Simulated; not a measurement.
# Where the states of Ga lie

Gallium (Ga) in the orthorhombic space group Cmce, a = 4.523 Å, b = 7.661 Å and c = 4.524 Å. An r²SCAN calculation by the program (a plane-wave cutoff of 500 eV and 10 × 10 × 8 k-points); the density of states was taken on 16 × 16 × 14 k-points. Zero is the Fermi level.

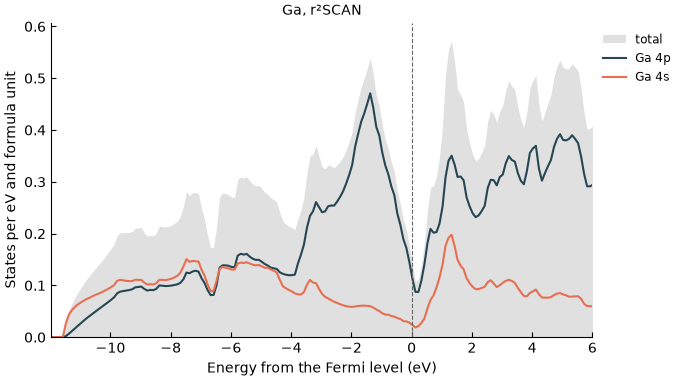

At the Fermi level lie 0.15 states per eV and formula unit, mainly Ga 4p (81 %) with Ga 4s (16 %). The Fermi level lies at a dip of the curve, which within 1.5 eV rises to 0.54 below and 0.57 above. From the Fermi level filled states run without a break down to −11.4 eV; the lowest 1 eV of this range is mainly Ga 4s (68 %) with Ga 4p (31 %).

Measured cost: 75 s on 2 threads of Arm Neoverse V2, shared host (SCF, bands and DOS, r2SCAN, Ga, 4 atoms, k-mesh 10×10×8, cutoff 500 eV, dense mesh 16×16×14).
